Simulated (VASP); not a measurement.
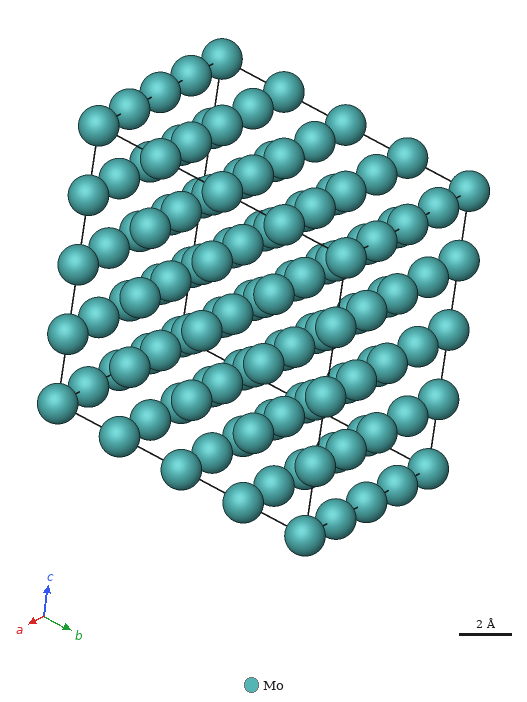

**Figure 1.** The structure (spheres-only view of the cell of the calculation, seen slightly off an axis).

# Single-point calculation of Mo (part 1 of 5)

System: Mo (64 atoms in the cell).
Method: Kohn-Sham DFT of a periodic cell, PBE, VASP PAW PBE potentials, recommended, no spin polarisation (VASP 6.6.1).

The structure derives from a Materials Project entry. It belongs to a series of runs on one base structure; here: grid = ENCUT=400 dk=0.27 cell=4x4x4 ISMEAR=1 SIGMA=0.1 LREAL=Auto EDIFF=1e-06.

**OSZICAR**
```
N       E                     dE             d eps       ncg     rms          rms(c)
DAV:   1     0.107384883936E+05    0.10738E+05   -0.48870E+05  4208   0.153E+03
DAV:   2    -0.155883653880E+03   -0.10894E+05   -0.10643E+05  4280   0.541E+02
DAV:   3    -0.717707456884E+03   -0.56182E+03   -0.53971E+03  5552   0.104E+02
DAV:   4    -0.742011818385E+03   -0.24304E+02   -0.23590E+02  4944   0.151E+01
DAV:   5    -0.742954183418E+03   -0.94237E+00   -0.92546E+00  5120   0.268E+00    0.113E+02
RMM:   6    -0.705427204850E+03    0.37527E+02   -0.77780E+01  4112   0.152E+01    0.341E+01
RMM:   7    -0.700546193868E+03    0.48810E+01   -0.40988E+01  4387   0.873E+00    0.101E+01
RMM:   8    -0.700674365665E+03   -0.12817E+00   -0.40432E+00  4879   0.274E+00    0.375E+00
RMM:   9    -0.700689817880E+03   -0.15452E-01   -0.12442E+00  5007   0.118E+00    0.306E-01
RMM:  10    -0.700714369625E+03   -0.24552E-01   -0.25710E-01  5598   0.435E-01    0.433E-01
RMM:  11    -0.700715165801E+03   -0.79618E-03   -0.34363E-02  5242   0.184E-01    0.127E-01
RMM:  12    -0.700716303638E+03   -0.11378E-02   -0.10784E-02  5759   0.735E-02    0.470E-02
RMM:  13    -0.700716439923E+03   -0.13629E-03   -0.28066E-03  5083   0.439E-02    0.340E-02
RMM:  14    -0.700716529092E+03   -0.89168E-04   -0.10342E-03  5765   0.184E-02    0.551E-03
RMM:  15    -0.700716564120E+03   -0.35029E-04   -0.31927E-04  4639   0.890E-03    0.215E-03
RMM:  16    -0.700716577451E+03   -0.13331E-04   -0.13245E-04  3837   0.367E-03    0.221E-03
RMM:  17    -0.700716586503E+03   -0.90514E-05   -0.52945E-05  3257   0.255E-03    0.402E-03
RMM:  18    -0.700716588432E+03   -0.19295E-05   -0.25045E-05  3138   0.193E-03    0.415E-03
RMM:  19    -0.700716588098E+03    0.33370E-06   -0.10681E-05  1995   0.810E-04    0.257E-03
RMM:  20    -0.700716588137E+03   -0.38330E-07   -0.48216E-06  1779   0.585E-04
   1 F= -.70071659E+03 E0= -.70070652E+03  d E =-.302152E-01
```

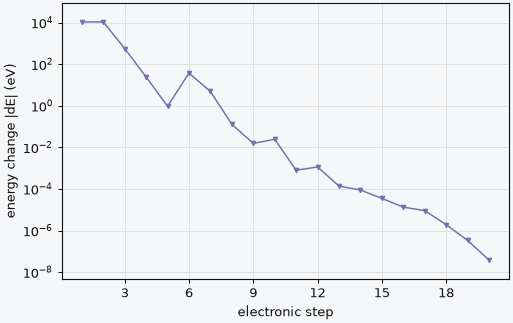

**Figure 2.** Convergence of the self-consistent field: energy change |dE| against the electronic step. It takes 20 electronic steps. The density is held fixed in the first few steps, and dE rises again when its update begins.

**Parts of OUTCAR**
```
EDIFF = 1E-6
   ENCUT = 400
   GGA = PE
   ISIF = 2
   ISMEAR = 1
   LASPH = True
   LREAL = Auto
   NELM = 120
   PREC = Accurate

 Found      4 irreducible k-points:

 Following reciprocal coordinates:
            Coordinates               Weight
  0.000000  0.000000  0.000000      1.000000
  0.333333  0.000000  0.000000     12.000000
  0.333333  0.333333  0.000000      8.000000
 -0.333333  0.333333  0.333333      6.000000
   k-points           NKPTS =      4   k-points in BZ     NKDIM =      4   number of bands    NBANDS=    512
   number of dos      NEDOS =    301   number of ions     NIONS =     64
   total plane-waves  NPLWV = 373248
   dimension x,y,z NGX =    72 NGY =   72 NGZ =   72
   dimension x,y,z NGXF=   144 NGYF=  144 NGZF=  144
   ions per type =              64
   NGX,Y,Z   is equivalent  to a cutoff of  10.91, 10.91, 10.91 a.u.
   NGXF,Y,Z  is equivalent  to a cutoff of  21.82, 21.82, 21.82 a.u.
 SYSTEM =  unknown system
   PREC   = accura    normal or accurate (medium, high low for compatibility)
   ISTART =      0    job   : 0-new  1-cont  2-samecut
   ICHARG =      2    charge: 1-file 2-atom 10-const
   ISPIN  =      1    spin polarized calculation?
   LNONCOLLINEAR =      F non collinear calculations
   LSORBIT =      F    spin-orbit coupling
   LASPH  =      T    aspherical Exc in radial PAW
   ENCUT  =  400.0 eV  29.40 Ry    5.42 a.u.  17.89 17.89 17.89*2*pi/ulx,y,z
   NELM   =    120;   NELMIN=  2; NELMDL= -5     # of ELM steps
   EDIFF  = 0.1E-05   stopping-criterion for ELM
   LREAL  =      T    real-space projection
   EDIFFG = 0.1E-04   stopping-criterion for IOM
   NSW    =      0    number of steps for IOM
   IBRION =     -1    ionic relax: 0-MD 1-quasi-New 2-CG
   NFREE  =      0    steps in history (QN), initial steepest desc. (CG)
   ISIF   =      2    stress and relaxation
   ISYM   =      2    0-nonsym 1-usesym 2-fastsym
   POTIM  = 0.5000    time-step for ionic-motion
   TEBEG  =    0.0;   TEEND  =   0.0 temperature during run
   PSTRESS=    0.0 pullay stress
   NELECT =     896.0000    total number of electrons
   NUPDOWN=      -1.0000    fix difference up-down
   EMIN   =  10.00;   EMAX   =-10.00  energy-range for DOS
   EFERMI =   0.00;   METHOD = LEGACY
   ISMEAR =     1;   SIGMA  =   0.10  broadening in eV -4-tet -1-fermi 0-gaus
   EFERMI_NEDOS =   21; number of points for ismear=-14 and -15
   IALGO  =     68    algorithm
   IMIX   =      4    mixing-type and parameters
     AMIX     =   0.40;   BMIX     =  1.00
     AMIX_MAG =   1.60;   BMIX_MAG =  1.00
  volume/ion in A,a.u.               =      15.89       107.24
  Fermi-wavevector in a.u.,A,eV,Ry     =   1.569380  2.965698 33.510508  2.462953
  Thomas-Fermi vector in A             =   2.671271
   LORBIT       =      0    0 simple, 1 ext, 2 COOP (PROOUT), +10 PAW based schemes
   GGA     = PE    functional components
   LHFCALC =     F    Hartree Fock is set to
   AEXX    =    0.0000 exact exchange contribution
   IVDW    =     0    specifies the selected vdW correction
   LEPSILON=     F    determine dielectric tensor
   LRPA    =     F    only Hartree local field effects (RPA)
 non-spin polarized calculation
 RMM-DIIS sequential band-by-band and
 Methfessel and Paxton  Order N= 1 SIGMA  =   0.10
  energy-cutoff  :      400.00
  volume of cell :     1017.06
 maximum number of plane-waves:     18533
   NGX = 35   NGY = 35   NGZ = 35

 number of electron     896.0000333 magnetization

 Free energy of the ion-electron system (eV)
  ---------------------------------------------------
  ext. energy  EPLUGINS =         0.00000000
  ---------------------------------------------------
  free energy    TOTEN  =      -700.71658814 eV

  energy without entropy =     -700.68637293  energy(sigma->0) =     -700.70651640

 E-fermi :  12.2855     XC(G=0): -13.2972     alpha+bet :-19.6609

 val. band max:       12.2767036620   @ k =   0.3333   0.0000   0.0000
 cond. band min:      12.3354541025   @ k =   0.3333   0.0000   0.0000
 fundamental gap:      0.0587504405
 Fermi energy:        12.2854573202

 k-point     1 :       0.0000    0.0000    0.0000
  band No.  band energies     occupation
      1     -48.9426      2.00000
      2     -48.8201      2.00000
      3     -48.8201      2.00000
      4     -48.8201      2.00000
      5     -48.8201      2.00000
      6     -48.8201      2.00000
      7     -48.8201      2.00000
      8     -48.8201      2.00000
      9     -48.8201      2.00000
     10     -48.8201      2.00000
     11     -48.8201      2.00000
     12     -48.8201      2.00000
     13     -48.8201      2.00000
     14     -48.7151      2.00000
     15     -48.7151      2.00000
     16     -48.7151      2.00000
     17     -48.7151      2.00000
     18     -48.7151      2.00000
     19     -48.7151      2.00000
     20     -48.6951      2.00000
     21     -48.6951      2.00000
     22     -48.6951      2.00000
     23     -48.6951      2.00000
     24     -48.6951      2.00000
     25     -48.6951      2.00000
     26     -48.6951      2.00000
     27     -48.6951      2.00000
     28     -48.6951      2.00000
     29     -48.6951      2.00000
     30     -48.6951      2.00000
     31     -48.6951      2.00000
     32     -48.6951      2.00000
     33     -48.6951      2.00000
     34     -48.6951      2.00000
     35     -48.6951      2.00000
     36     -48.6951      2.00000
     37     -48.6951      2.00000
     38     -48.6951      2.00000
     39     -48.6951      2.00000
     40     -48.6951      2.00000
     41     -48.6951      2.00000
     42     -48.6951      2.00000
     43     -48.6951      2.00000
     44     -48.6947      2.00000
     45     -48.6947      2.00000
     46     -48.6947      2.00000
     47     -48.6947      2.00000
     48     -48.6947      2.00000
     49     -48.6947      2.00000
     50     -48.6757      2.00000
     51     -48.6757      2.00000
     52     -48.6081      2.00000
     53     -48.6081      2.00000
     54     -48.6081      2.00000
     55     -48.6081      2.00000
     56     -48.6081      2.00000
     57     -48.6081      2.00000
     58     -48.6081      2.00000
     59     -48.6081      2.00000
     60     -48.6081      2.00000
     61     -48.6081      2.00000
     62     -48.6081      2.00000
     63     -48.6081      2.00000
     64     -48.5203      2.00000
     65     -23.5783      2.00000
     66     -23.5783      2.00000
     67     -23.5783      2.00000
     68     -23.5783      2.00000
     69     -23.5783      2.00000
     70     -23.5783      2.00000
     71     -23.3760      2.00000
     72     -23.3760      2.00000
     73     -23.3760      2.00000
     74     -23.3760      2.00000
     75     -23.3760      2.00000
     76     -23.3760      2.00000
     77     -23.3760      2.00000
     78     -23.3760      2.00000
     79     -23.3760      2.00000
     80     -23.3760      2.00000
     81     -23.3760      2.00000
     82     -23.3760      2.00000
     83     -23.3376      2.00000
     84     -23.3376      2.00000
     85     -23.3376      2.00000
     86     -23.3376      2.00000
     87     -23.3376      2.00000
     88     -23.3376      2.00000
     89     -23.3376      2.00000
     90     -23.3376      2.00000
     91     -23.3376      2.00000
     92     -23.3376      2.00000
     93     -23.3376      2.00000
     94     -23.3376      2.00000
     95     -23.3376      2.00000
     96     -23.3376      2.00000
     97     -23.3376      2.00000
     98     -23.3376      2.00000
     99     -23.3376      2.00000
    100     -23.3376      2.00000
    101     -23.3376      2.00000
    102     -23.3376      2.00000
    103     -23.3376      2.00000
    104     -23.3376      2.00000
    105     -23.3376      2.00000
    106     -23.3376      2.00000
    107     -23.1662      2.00000
    108     -23.1662      2.00000
    109     -23.1662      2.00000
    110     -22.9612      2.00000
    111     -22.9612      2.00000
    112     -22.9612      2.00000
    113     -22.9612      2.00000
    114     -22.9612      2.00000
    115     -22.9612      2.00000
    116     -22.9354      2.00000
    117     -22.9354      2.00000
    118     -22.9354      2.00000
    119     -22.9354      2.00000
    120     -22.9354      2.00000
    121     -22.9354      2.00000
    122     -22.9354      2.00000
    123     -22.9354      2.00000
    124     -22.9354      2.00000
    125     -22.9354      2.00000
    126     -22.9354      2.00000
    127     -22.9354      2.00000
    128     -22.9253      2.00000
    129     -22.9253      2.00000
    130     -22.9253      2.00000
    131     -22.9253      2.00000
    132     -22.9253      2.00000
    133     -22.9253      2.00000
    134     -22.9253      2.00000
    135     -22.9253      2.00000
    136     -22.9253      2.00000
    137     -22.9253      2.00000
    138     -22.9253      2.00000
    139     -22.9253      2.00000
    140     -22.9208      2.00000
    141     -22.9208      2.00000
    142     -22.9208      2.00000
    143     -22.9208      2.00000
    144     -22.9208      2.00000
    145     -22.9208      2.00000
    146     -22.8114      2.00000
    147     -22.8114      2.00000
    148     -22.8114      2.00000
    149     -22.8114      2.00000
    150     -22.8114      2.00000
    151     -22.8114      2.00000
    152     -22.8114      2.00000
    153     -22.8114      2.00000
    154     -22.8114      2.00000
    155     -22.8114      2.00000
    156     -22.8114      2.00000
    157     -22.8114      2.00000
    158     -22.8114      2.00000
    159     -22.8114      2.00000
    160     -22.8114      2.00000
    161     -22.8114      2.00000
    162     -22.8114      2.00000
    163     -22.8114      2.00000
    164     -22.8114      2.00000
    165     -22.8114      2.00000
    166     -22.8114      2.00000
    167     -22.8114      2.00000
    168     -22.8114      2.00000
    169     -22.8114      2.00000
    170     -22.7262      2.00000
    171     -22.7262      2.00000
    172     -22.7262      2.00000
    173     -22.7262      2.00000
    174     -22.7262      2.00000
    175     -22.7262      2.00000
    176     -22.7262      2.00000
    177     -22.7262      2.00000
    178     -22.7262      2.00000
    179     -22.7262      2.00000
    180     -22.7262      2.00000
    181     -22.7262      2.00000
    182     -22.6998      2.00000
    183     -22.6998      2.00000
    184     -22.6998      2.00000
    185     -22.6998      2.00000
    186     -22.6998      2.00000
    187     -22.6998      2.00000
    188     -22.6998      2.00000
    189     -22.6998      2.00000
    190     -22.6998      2.00000
    191     -22.6998      2.00000
    192     -22.6998      2.00000
    193     -22.6998      2.00000
    194     -22.6733      2.00000
    195     -22.6733      2.00000
    196     -22.6733      2.00000
    197     -22.6733      2.00000
    198     -22.6733      2.00000
    199     -22.6733      2.00000
    200     -22.4652      2.00000
    201     -22.4652      2.00000
    202     -22.4652      2.00000
    203     -22.4652      2.00000
    204     -22.4652      2.00000
    205     -22.4652      2.00000
    206     -22.4652      2.00000
    207     -22.4652      2.00000
    208     -22.4652      2.00000
    209     -22.4652      2.00000
    210     -22.4652      2.00000
    211     -22.4652      2.00000
    212     -22.3899      2.00000
    213     -22.3899      2.00000
    214     -22.3899      2.00000
    215     -22.3899      2.00000
    216     -22.3899      2.00000
    217     -22.3899      2.00000
    218     -22.3899      2.00000
    219     -22.3899      2.00000
    220     -22.3899      2.00000
    221     -22.3899      2.00000
    222     -22.3899      2.00000
    223     -22.3899      2.00000
    224     -22.3899      2.00000
    225     -22.3899      2.00000
    226     -22.3899      2.00000
    227     -22.3899      2.00000
    228     -22.3899      2.00000
    229     -22.3899      2.00000
    230     -22.3899      2.00000
    231     -22.3899      2.00000
    232     -22.3899      2.00000
    233     -22.3899      2.00000
    234     -22.3899      2.00000
    235     -22.3899      2.00000
    236     -22.2598      2.00000
    237     -22.2598      2.00000
    238     -22.2598      2.00000
    239     -22.2598      2.00000
    240     -22.2598      2.00000
    241     -22.2598      2.00000
    242     -22.2542      2.00000
    243     -22.2542      2.00000
    244     -22.2542      2.00000
    245     -22.2542      2.00000
    246     -22.2542      2.00000
    247     -22.2542      2.00000
    248     -22.2542      2.00000
    249     -22.2542      2.00000
    250     -22.2542      2.00000
    251     -22.2542      2.00000
    252     -22.2542      2.00000
    253     -22.2542      2.00000
    254     -22.2500      2.00000
    255     -22.2500      2.00000
    256     -22.2500      2.00000
    257       5.1490      2.00000
    258       7.0183      2.00000
    259       7.0183      2.00000
    260       7.1057      2.00000
    261       7.1057      2.00000
    262       7.1057      2.00000
    263       7.1057      2.00000
    264       7.1057      2.00000
    265       7.1057      2.00000
    266       7.1070      2.00000
    267       7.1070      2.00000
    268       7.1070      2.00000
    269       7.1070      2.00000
    270       7.1070      2.00000
    271       7.1070      2.00000
    272       7.1070      2.00000
    273       7.1070      2.00000
    274       7.1070      2.00000
    275       7.1070      2.00000
    276       7.1070      2.00000
    277       7.1070      2.00000
    278       8.0528      2.00000
    279       8.0528      2.00000
    280       8.0528      2.00000
    281       8.0528      2.00000
    282       8.0528      2.00000
    283       8.0528      2.00000
    284       8.0528      2.00000
    285       8.0528      2.00000
    286       8.0528      2.00000
    287       8.0528      2.00000
    288       8.0528      2.00000
    289       8.0528      2.00000
    290       8.4173      2.00000
    291       8.4173      2.00000
    292       8.4173      2.00000
    293       8.4173      2.00000
    294       8.4173      2.00000
    295       8.4173      2.00000
    296       8.4173      2.00000
    297       8.4173      2.00000
    298       8.4173      2.00000
    299       8.4173      2.00000
    300       8.4173      2.00000
    301       8.4173      2.00000
    302       8.4173      2.00000
    303       8.4173      2.00000
    304       8.4173      2.00000
    305       8.4173      2.00000
    306       8.4173      2.00000
    307       8.4173      2.00000
    308       8.4173      2.00000
    309       8.4173      2.00000
    310       8.4173      2.00000
    311       8.4173      2.00000
    312       8.4173      2.00000
    313       8.4173      2.00000
    314       8.6106      2.00000
    315       8.6106      2.00000
    316       8.6106      2.00000
    317       8.6106      2.00000
    318       8.6106      2.00000
    319       8.6106      2.00000
    320       9.0070      2.00000
```

Timing: the PBE single point behind this (64 atoms in its input) needed 18 min of wall time on 4 MPI ranks of Intel Xeon Platinum 8488C (Sapphire Rapids). Command: `mpirun -np 4 vasp_std > vasp.out`. The host was shared, so the time is rough.
